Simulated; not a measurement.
# Zr2O: properties at the relaxed cell

Aim: for Zr2O, compare with the cell as listed.

Method: DFT PBEsol, scalar-relativistic, plane waves, PAW.

## 1. The structure to begin with

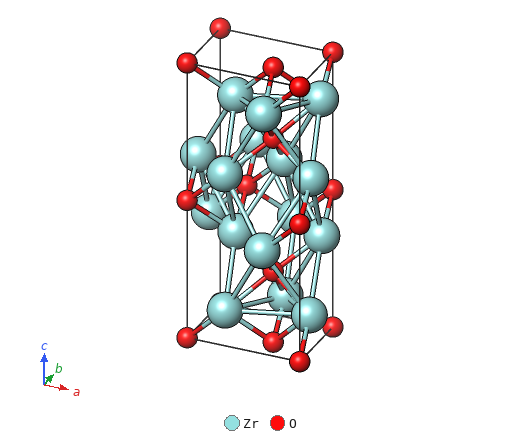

Start, viewed slightly off an axis; zirconium light teal, oxygen red. Atoms on the faces are drawn again on the opposite ones.

As a file:

```
Zr O
1.0
     5.59657    0.00000    0.00000
    -2.79828    4.84677    0.00000
     0.00000    0.00000   10.34469
Zr O
12 6
Cartesian
  0.9635 1.5716 9.0172
  0.9327 1.6171 3.8762
  -0.9315 4.8459 6.4685
  1.8428 0.0486 1.3275
  0.9315 4.8459 3.8762
  3.7538 0.0486 9.0172
  1.8641 3.2305 6.4685
  1.9190 3.2266 1.3275
  -0.9327 1.6171 6.4685
  4.6331 1.5716 1.3275
  3.6775 3.2266 9.0172
  -1.8641 3.2305 3.8762
  2.7983 1.6156 7.6781
  2.7983 1.6156 2.6666
  2.7983 1.6156 0.0000
  0.0000 3.2312 5.1723
  0.0000 0.0000 5.1723
  0.0000 0.0000 0.0000
```

It goes back to an entry of the Materials Project, which need not be the stable form.

This cell was relaxed beforehand with the same method: volume 15.59 Å³/atom, gap on the mesh none (metal).

## 2. Back to the database's cell

Contents of input.yaml:

```yaml
crystal:
  lattice:
    - [5.6503130771, 0.0, 0.0]
    - [-2.8251565385, 4.8933146641, 0.0]
    - [0.0, 0.0, 10.4325080001]
  atoms:
    - { symbol: Zr, position: [0.33421772, 0.32470917, 0.87112943] }
    - { symbol: Zr, position: [0.33361675, 0.3337104, 0.37414318] }
    - { symbol: Zr, position: [0.33361675, 0.99990634, 0.62585682] }
    - { symbol: Zr, position: [0.33421772, 0.00950854, 0.12887057] }
    - { symbol: Zr, position: [0.6662896, 0.99990634, 0.37414318] }
    - { symbol: Zr, position: [0.67529083, 0.00950854, 0.87112943] }
    - { symbol: Zr, position: [0.6662896, 0.66638325, 0.62585682] }
    - { symbol: Zr, position: [0.67529083, 0.66578228, 0.12887057] }
    - { symbol: Zr, position: [9.366e-05, 0.3337104, 0.62585682] }
    - { symbol: Zr, position: [0.99049146, 0.32470917, 0.12887057] }
    - { symbol: Zr, position: [0.99049146, 0.66578228, 0.87112943] }
    - { symbol: Zr, position: [9.366e-05, 0.66638325, 0.37414318] }
    - { symbol: O, position: [0.66666667, 0.33333333, 0.7425224] }
    - { symbol: O, position: [0.66666667, 0.33333333, 0.2574776] }
    - { symbol: O, position: [0.66666667, 0.33333333, 0.0] }
    - { symbol: O, position: [0.33333333, 0.66666667, 0.5] }
    - { symbol: O, position: [0.0, 0.0, 0.5] }
    - { symbol: O, position: [0.0, 0.0, 0.0] }
basis:
  ecutwfc: 420
kpoints:
  mp_grid: { grid: [6, 6, 4] }
hamiltonian:
  xc: pbesol
scf:
  occupations: { method: gaussian, width: 0.1 }
output:
  forces: true
  stress: true
  eigenvalues: true
  populations: true
```

On the command line:

```
$ dft run input.yaml --threads 4 --pin off --max-ram 10240MiB --backend cpu --events-out ev --progress --plain --runs-dir out
```

Output, shortened:

```text
Warning: RAYON_NUM_THREADS=4 ignored (pool sized by the plan → 4); use --threads N
[...]
Pseudopotentials: kind: paw
Pseudopotential: Zr, paw, valence charge 12, recommended cutoff 420 eV (normal), Zr.paw
Pseudopotential: O, paw, valence charge 6, recommended cutoff 420 eV (normal), O.paw
Functional definition: PBEsol
[...]
Crystal: 18 atoms, lattice volume = 288.446 Å³
Basis set: ecut = 420 eV, 5675 PW (Γ), exchange–correlation on 80×80×144 points (8 copies of the dense FFT grid, shifted against one another)
Bands: 108, of which v1, the nominal top of the filled ones, is band 90 counted from 1 (89 counted from 0)
Symmetry: 6 space group operations
Space group: P312 (ITA 149), of the structure as read, at distance tolerance 6.6e-5 Å
k-points: 24 of 144 (time reversal used)
[...]
SCF iter   1: F=—  HF=-52927.581105 eV  |F-HF|=—  |Δ(HF+E_count)|=         —  Δρ=9.90e-3  dr2=2.12e0  ethr=1.77e-3  ⟨swp⟩=5.9  Hψ=10257  notcnv=0
[...]
SCF iter   9: F=-52927.417890 eV  HF=-52927.417890 eV  |F-HF|=5.59e-9  |Δ(HF+E_count)|=   2.40e-8  Δρ=2.30e-6  dr2=1.42e-8  ethr=5.56e-11  ⟨swp⟩=11.8  Hψ=9687  notcnv=0
[...]
SCF converged after 9 iterations
Free energy (F): -52927.417890 eV
[...]
E sigma→0 (E₀):  -52927.398495 eV
Entropy (-TS):   -0.038791 eV (-2.155 meV/atom)
Fermi energy:    15.346636 eV
[...]
--- Forces (eV/Å), atoms counted from 1 ---
  atom   1  Zr     0.13537317    -0.10585920     0.11385919
  atom   2  Zr    -0.01244494    -0.00726178     0.10135290
  atom   3  Zr    -0.01251135    -0.00714675    -0.10135290
  atom   4  Zr    -0.02399017     0.17016620    -0.11385919
  atom   5  Zr     0.01251135    -0.00714675     0.10135290
  atom   6  Zr     0.02399017     0.17016620     0.11385919
  atom   7  Zr     0.00006641     0.01440852    -0.10135290
  atom   8  Zr     0.15936334    -0.06430700    -0.11385919
[...]
--- Stress (GPa, compression-positive) ---
       -4.617577      -0.000000      -0.000000
        0.000000      -4.617577       0.000000
       -0.000000      -0.000000      -4.444488
  P = ⅓ Tr σ = -4.5599 GPa (-45.599 kbar)
--- Band table (eV; the first three rows and the last of 24) ---
[...]
--- Löwdin populations: 18 sites ---
  site symbol       q [e]
     0     Zr     11.6233
     1     Zr     11.6408
     2     Zr     11.6408
     3     Zr     11.6233
     4     Zr     11.6408
     5     Zr     11.6233
     6     Zr     11.6408
     7     Zr     11.6233
     8     Zr     11.6408
     9     Zr     11.6233
    10     Zr     11.6233
    11     Zr     11.6408
    12      O      6.5259
    13      O      6.5259
    14      O      6.5865
    15      O      6.5550
    16      O      6.5557
    17      O      6.5658
  spilling = 0.006116 (of n_electrons = 180.000000)
```

Run time: 17 s. Hardware: 4 threads of Oxide Virtual Turin-like (Zen 5), shared host; peak memory 1.3 GiB.

By site:

```
atom  Löwdin electrons
 Zr1             11.62
 Zr2             11.64
 Zr3             11.64
 Zr4             11.62
 Zr5             11.64
 Zr6             11.62
 Zr7             11.64
 Zr8             11.62
 Zr9             11.64
Zr10             11.62
Zr11             11.62
Zr12             11.64
 O13              6.53
 O14              6.53
 O15              6.59
 O16              6.56
 O17              6.56
 O18              6.57
```

The Löwdin counts miss 1.10 of the 180 electrons, which the atomic orbitals do not span, so they are no charges.

## 3. The listed cell with its atoms relaxed

Edit input.yaml of step 2 so:

```diff
@@ -36,2 +36,5 @@
   eigenvalues: true
-  populations: true
+relax:
+  adjacent_minimum: "off"
+  f_tol: 0.01
+  max_steps: 40
```

On the command line:

```
$ dft run input.yaml --threads 4 --pin off --max-ram 10240MiB --backend cpu --events-out ev --progress --plain --runs-dir out
```

Output, shortened:

```text
Warning: output.stress: scf.convergence.dr2_threshold = 1e-7 eV (the SCF's general default) is looser than the 1.8e-9 eV advised for a printed stress (1e-10 eV for each atom of the cell: 18). What an SCF threshold leaves in a stress goes as its square root, and in the free energy as the [...]
Warning: RAYON_NUM_THREADS=4 ignored (pool sized by the plan → 4); use --threads N
[...]
[... 4 set-up lines as earlier in the session ...]
[...]
Crystal: 18 atoms, lattice volume = 288.446 Å³
Basis set: ecut = 420 eV, 5675 PW (Γ), exchange–correlation on 80×80×144 points (8 copies of the dense FFT grid, shifted against one another)
Bands: 108, of which v1, the nominal top of the filled ones, is band 90 counted from 1 (89 counted from 0)
[... 2 set-up lines as earlier in the session ...]
[...]
    - { symbol: Zr, position: [0.6772674390974274, 0.01194689899688881, 0.871831914773688] }
    - { symbol: Zr, position: [0.6662537224539806, 0.6663840650082011, 0.6252005804958621] }
    - { symbol: Zr, position: [0.6772674390974274, 0.6653205401005383, 0.12816808522631193] }
    - { symbol: Zr, position: [0.0001303425542205361, 0.3337462775460193, 0.6252005804958621] }
    - { symbol: Zr, position: [0.9880531010031113, 0.3227325609025726, 0.12816808522631193] }
    - { symbol: Zr, position: [0.9880531010031111, 0.6653205401005384, 0.871831914773688] }
    - { symbol: Zr, position: [0.00013034255422061936, 0.6663840650082012, 0.37479941950413775] }
    - { symbol: O, position: [0.6666666666666666, 0.3333333333333333, 0.7420479279716643] }
    - { symbol: O, position: [0.6666666666666666, 0.3333333333333333, 0.25795207202833575] }
    - { symbol: O, position: [0.6666666666666666, 0.3333333333333333, -4.618904986328894e-21] }
    - { symbol: O, position: [0.33333333333333337, 0.6666666666666666, 0.49999999999999994] }
    - { symbol: O, position: [1.6754324724197737e-17, -6.212462563365423e-18, 0.49999999999999994] }
    - { symbol: O, position: [1.6754324724197737e-17, -6.212462563365423e-18, -4.618904986328894e-21] }
```

It took 47 s on 4 threads of Oxide Virtual Turin-like (Zen 5), shared host; peak memory 1.3 GiB.

The steps of the relaxation:

```
step  energy from step 1 (eV/cell)  largest force component (eV/Å)
   1                        0.0000                          0.1702
   2                        0.0253                          0.3275
   3                       -0.0111                          0.0107
   4                       -0.0112                          0.0035
```

Step 1 is the start. Step 2 was tried and not accepted.

## 4. What came out

```
                  quantity                                                            value
               listed cell  6.7 meV/atom above the relaxed cell, -4.6 GPa, gap none (metal)
listed cell, atoms relaxed  6.1 meV/atom above the relaxed cell, -4.3 GPa, gap none (metal)
```

Held at the listed cell, the crystal is under -4.3 GPa and lies 6.1 meV/atom higher.
